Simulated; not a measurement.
**ZnO: 7 runs along one coordinate**

System: ZnO (Cc, 4 atoms in the cell).
Method: DFT PBEsol, scalar-relativistic, plane waves, PAW, PAW set soft_1, no spin polarisation.

The 7 runs differ only in the geometry, by a strain of the cell at fixed fractional positions. Against run 4, the strain is εxz = 0.07 η and εzz = η. The structure derives from an entry of the Crystallography Open Database.

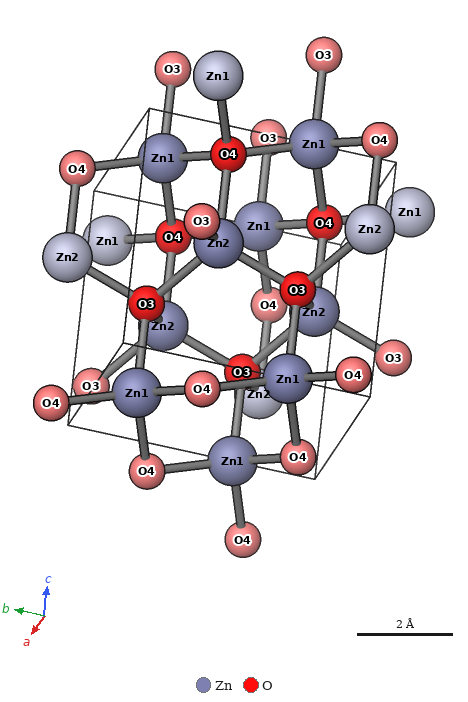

Figure 1. The structure of run 4 (ball-and-stick view of the cell 2 times as large as that of the calculation, set on its symmetry axes, seen at an oblique angle; neighbours outside the cell are drawn fainter; atoms are numbered from 1 in the order of the input).

## Input of run 4
```yaml
crystal:
  lattice:
    - [3.2309318303, 0.0, -0.4846397745]
    - [-1.6154659151, 2.7980690429, 0.2423198873]
    - [-0.7823052213, 0.0, 5.2153681419]
  atoms:
    - { symbol: Zn, position: [0.3333333333, 0.6666666667, 0.0015754469] }
    - { symbol: Zn, position: [0.6666666667, 0.3333333333, 0.5015754469] }
    - { symbol: O, position: [0.3333333333, 0.6666666667, 0.3805245531] }
    - { symbol: O, position: [0.6666666667, 0.3333333333, 0.8805245531] }
basis:
  ecutwfc: 520.0
kpoints:
  mp_grid: { grid: [9, 9, 6] }
hamiltonian:
  xc: pbesol
  pseudopotentials: { kind: paw, paw: { folder: soft_1 } }
scf:
  occupations: { method: gaussian, width: 0.05 }
output:
  forces: true
  stress: true
  eigenvalues: true
```

Command:
```bash
dft run input.yaml --threads 1 --pin off --max-ram 2048MiB --backend cpu --events-out ev --progress --plain --runs-dir out
```

Run 6 differs from it as follows:
```diff
-    - [-0.7823052213, 0.0, 5.2153681419]
+    - [-0.7823052213, 0.0, 5.5976546267]
```

## Results, with one run withheld

```csv
run,strain parameter η (%),"free energy per atom, from the lowest run given (meV)",pressure (GPa),gap on the mesh (eV)
1,−11.2532,246.22,30.97,0.20
2,−7.4987,114.91,19.28,0.28
3,−3.7545,39.82,10.64,0.36
4,0.0000,5.20,4.19,0.42
5,3.7545,0.00,−0.63,0.47
6,7.4987,?,?,?
7,11.2532,46.68,−6.91,0.53
```

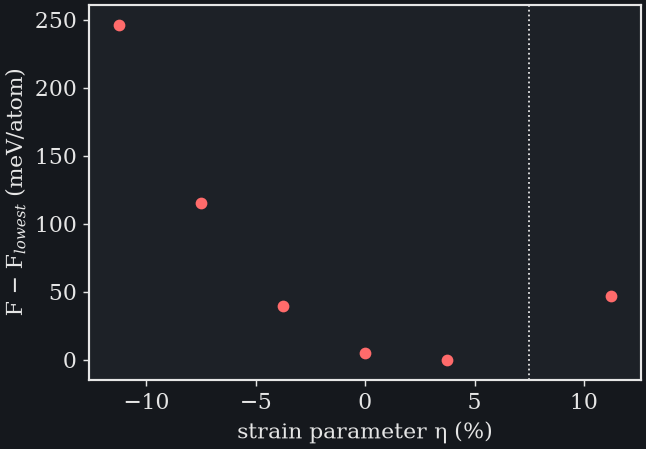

Figure 2. Free energy per atom of the runs given; the dotted line marks run 6.

Estimate the energy of run 6 from the others.

A cubic polynomial in the coordinate, fitted to the 6 runs given, misses them by at most 1.18 meV per atom. With x = η + 1.2498, it reads F = 11.88 − 7.5944 x + 1.2454 x² − 0.033288 x³ (meV per atom). At run 6 it gives 18.47 meV per atom, and the run itself gives 15.84. The fit has its minimum at η = 2.3061 %. So low a polynomial doesn't follow these energies more closely. The gap on the mesh goes, without turning, from 0.20 eV in run 1 to 0.53 eV in run 7; run 6 has 0.51 eV. These are gaps of this functional on this mesh, which can miss the band edges; they aren't the measured gap.

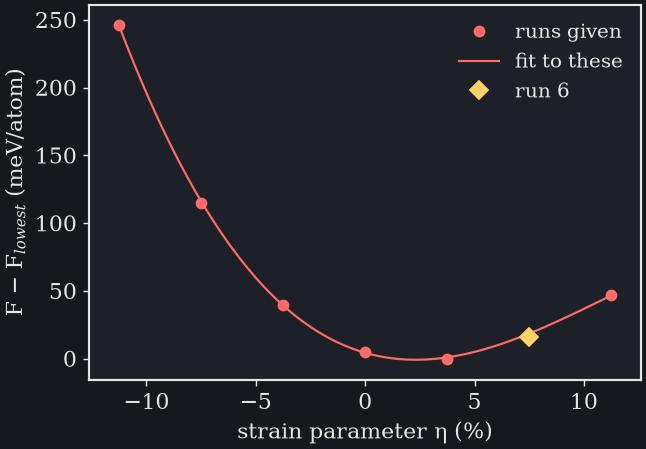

Figure 3. The fit and the withheld run.

## Output, shortened to warnings, some set-up lines, iterations and results (run 6)
```
Warning: [file] the record states the generating functional pbe (its physics header spells it `PBE`), which answers neither for hamiltonian.xc's functional nor for the pbesol family's — results may be inconsistent (PPs are generated against a specific XC)
Warning: [file] the record states the generating functional pbe (its physics header spells it `PBE`), which answers neither for hamiltonian.xc's functional nor for the pbesol family's — results may be inconsistent (PPs are generated against a specific XC)
Basis set: ecut = 520 eV, 1321 PW (Γ), exchange–correlation on 50×50×90 points (8 copies of the dense FFT grid, shifted against one another)
Symmetry: 2 space group operations
k-points: 140 of 486 (time reversal used)
Initial density: superposition of atomic densities (chi_scale 0.1, normalization cell, long waves kept (reshape's long-wave potential 0.00 eV rms))
[...]
SCF iter   1: F=—  HF=-7684.440614 eV  |F-HF|=—  |Δ(HF+E_count)|=         —  Δρ=1.09e-1  dr2=3.06e0  ethr=3.10e-3  ⟨swp⟩=6.1  Hψ=16395  notcnv=0
SCF iter   2: F=—  HF=-7683.622293 eV  |F-HF|=—  |Δ(HF+E_count)|=   8.18e-1  Δρ=2.35e-2  dr2=1.78e-1  ethr=3.10e-3  ⟨swp⟩=2.7  Hψ=7161  notcnv=0
SCF iter   3: F=—  HF=-7683.517791 eV  |F-HF|=—  |Δ(HF+E_count)|=   1.05e-1  Δρ=1.66e-2  dr2=1.13e-1  ethr=4.95e-4  ⟨swp⟩=2.0  Hψ=7000  notcnv=0
SCF iter   4: F=—  HF=-7683.515049 eV  |F-HF|=—  |Δ(HF+E_count)|=   2.74e-3  Δρ=7.10e-3  dr2=1.70e-2  ethr=3.13e-4  ⟨swp⟩=2.1  Hψ=5890  notcnv=0
SCF iter   5: F=—  HF=-7683.525178 eV  |F-HF|=—  |Δ(HF+E_count)|=   1.01e-2  Δρ=1.99e-3  dr2=2.61e-3  ethr=4.71e-5  ⟨swp⟩=2.0  Hψ=6999  notcnv=0
SCF iter   6: F=—  HF=-7683.525190 eV  |F-HF|=—  |Δ(HF+E_count)|=   1.27e-5  Δρ=8.05e-4  dr2=2.26e-4  ethr=7.24e-6  ⟨swp⟩=3.0  Hψ=5609  notcnv=0
SCF iter   7: F=—  HF=-7683.525285 eV  |F-HF|=—  |Δ(HF+E_count)|=   9.46e-5  Δρ=1.53e-4  dr2=5.99e-6  ethr=6.29e-7  ⟨swp⟩=2.6  Hψ=5608  notcnv=0
SCF iter   8: F=—  HF=-7683.525286 eV  |F-HF|=—  |Δ(HF+E_count)|=   1.50e-6  Δρ=2.40e-5  dr2=3.51e-7  ethr=1.66e-8  ⟨swp⟩=2.0  Hψ=5198  notcnv=0
SCF iter   9: F=-7683.525287 eV  HF=-7683.525287 eV  |F-HF|=6.29e-9  |Δ(HF+E_count)|=   2.60e-7  Δρ=4.12e-6  dr2=9.83e-9  ethr=2.78e-10  ⟨swp⟩=6.6  Hψ=14924  notcnv=0
SCF 1 converged in 9 iterations: F = -7683.525287 eV  dr2 = 9.83e-9
SCF converged after 9 iterations
Free energy (F): -7683.525287 eV
Harris-Foulkes:  -7683.525287 eV  (|F-HF|=6.29e-9)
Internal energy: -7683.525287 eV  (E = F + TS)
E sigma→0 (E₀):  -7683.525287 eV
Fermi energy:    6.769137 eV
--- Per-component energies (eV) ---
  E_band       = 38.769765
  E_kinetic    = 625.713419
  E_local      = -4490.074117  (includes V_loc(G=0)·N_el)
  E_nonlocal   = 1758.663875
  E_hartree    = 1679.246234
  E_xc         = -294.073295
  E_vxc        = -280.486143  (∫ρ·V_xc dr)
  E_paw        = -4038.597324  (= ΣΔE_a)
  E_vpaw       = -933.538050  (= ΣTr[D̂ρ^β])
  E_aug_tail   = 0.000572  (compensation charges beyond the density's cutoff)
  E_ewald      = -2926.069938
  E_core_change = 1.665288  (= ΣΔE_core)
  E_smearing   = -0.000000  (= −TS)
  E_closure    = 0.000000  (closes the sum)
  Σ components = -7683.525287   (vs F -7683.525287, Δ=0.00e0)
--- Forces (eV/Å), atoms counted from 1 ---
  atom   1  Zn     1.12382592     0.71273159     0.31454199
  atom   2  Zn     1.12382592    -0.71273159     0.31454199
  atom   3  O     -1.12382115     0.78266265    -0.31454169
  atom   4  O     -1.12382115    -0.78266265    -0.31454169
  max |Σ_I F_I| component: 9.55e-6 eV/Å
--- Stress (GPa, compression-positive) ---
        0.421576      -0.000000      12.844722
       -0.000000      -2.193581      -0.000000
       12.844722      -0.000000     -10.896079
  P = ⅓ Tr σ = -4.2227 GPa (-42.227 kbar)
```

The program warns: the PAW datasets were made with another functional.

Time and hardware: 7 timed runs behind this (PBEsol single point; inputs of 4 atoms) took 41 to 50 s of wall time each (median 44 s), on one thread of Arm Neoverse N1. The hosts were shared with other jobs. The program was a development build.
